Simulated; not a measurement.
Single-point calculation of Al₂H₄S₂Cl₂ (charge +1)

- system: Al₂H₄S₂Cl₂, charge +1, multiplicity 2
- method: UKS wPBEh/def2-SVP

Some settings of this run were made unusual or wrong on purpose. The geometry comes from this level: PBE0-D4/def2-TZVP.

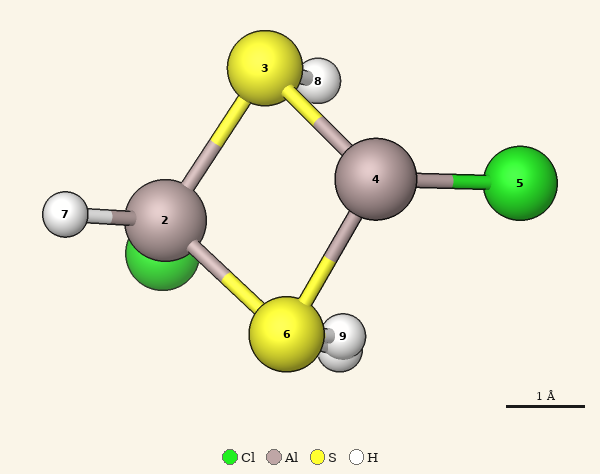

The input geometry (ball-and-stick view, seen at a tilt; atoms are numbered from 1 in the order of the input). Sticks mark near contacts. Bond lengths as drawn: Al–Cl 2.11 Å, Al–H 1.57 Å, Al–S 2.36 Å, H–H 0.30 Å and H–S 1.15 to 1.35 Å.

The input
```yaml
crystal:
  periodic: [false, false, false]
  atoms:
    - {symbol: Cl, position_ang: [0.767264, -1.300423, -2.622969]}
    - {symbol: Al, position_ang: [1.316683, -0.687614, -0.679663]}
    - {symbol: S, position_ang: [-0.291469, -1.548171, 0.817412]}
    - {symbol: Al, position_ang: [-0.740661, 0.729258, 1.241151]}
    - {symbol: Cl, position_ang: [-2.728263, 1.106897, 0.640601]}
    - {symbol: S, position_ang: [0.681992, 1.572622, -0.441919]}
    - {symbol: H, position_ang: [2.751171, -0.890853, -0.074412]}
    - {symbol: H, position_ang: [-1.244393, -1.649558, -0.128465]}
    - {symbol: H, position_ang: [-0.262554, 1.498091, -1.098638]}
    - {symbol: H, position_ang: [-0.262554, 1.498091, -1.398638]}
basis:
  gaussian: {orbitals: def2-SVP}
total_charge: 1
magnetization: {spin_polarized: true, initial_magnetization: 1}
hamiltonian: {xc: {name: wPBEh}, pseudopotentials: {relativity: none}}
```

Machine: 4 threads of Arm Neoverse V2, 23 GiB of memory available, shared host.

Launch command:
```bash
dft run in.yaml --threads 4 --pin off --events-out ev --progress --plain --max-ram 11315MiB
```

The program's output
```
Functional definition: wPBEh
  name "wPBEh"
  cite "Heyd, Scuseria & Ernzerhof, J. Chem. Phys. 118, 8207 (2003) doi:10.1063/1.1564060"
  cite "Krukau, Vydrov, Izmaylov & Scuseria, J. Chem. Phys. 125, 224106 (2006) doi:10.1063/1.2404663"
  cite "Heyd & Scuseria, J. Chem. Phys. 120, 7274 (2004) doi:10.1063/1.1668634"
  cite "Ernzerhof & Perdew, J. Chem. Phys. 109, 3313 (1998) doi:10.1063/1.476928"
  cite "Perdew, Burke & Ernzerhof, Phys. Rev. Lett. 77, 3865 (1996) doi:10.1103/PhysRevLett.77.3865"
  parent pbe
  parameter a = 0.25
  parameter omega = 0.11/bohr
  exchange = wpbe_x - a*pbe_x_sr(omega) + a*exact_x_sr(omega)
  correlation = pbe_c
1159 factors; integrals over basis functions are off by at most 1.3e-3 eV
117 factors; integrals over basis functions are off by at most 2.8e-7 eV
mean field evaluation 1: about -59909.0011 eV, gradient 2.6e1 eV
mean field evaluation 2: about -59890.7188 eV, gradient 4.9e1 eV
mean field evaluation 4: about -59913.5816 eV, gradient 5.9e0 eV
mean field evaluation 8: about -59913.8745 eV, gradient 1.2e0 eV
mean field evaluation 16: about -59914.1069 eV, gradient 3.5e-3 eV
mean field -59914.10685694 eV, -2201.8028157522 hartree, gradient 2.5e-5 eV, S^2 0.754410; 1 other end points of the search recorded, 0 dependent functions left out
reference -59914.10690057 eV, -2201.8028173556 hartree; 48, 47 occupied and 80, 81 virtual orbitals, 1159 factors
Total energy: -59914.10690057 eV, -2201.8028173556 hartree
```

What the run reported

```csv
quantity,value
outcome,converged
total energy,−59914.1069 eV
⟨S²⟩,0.754
SCF solution under orbital rotations,stable
wall time,6 s (CPU time 21 s)
peak memory,0.57 GiB
```

What went wrong

The input was spoiled on purpose: two atoms are placed far too close. The run converged all the same; its numbers are those of the faulty input and shouldn't be used.
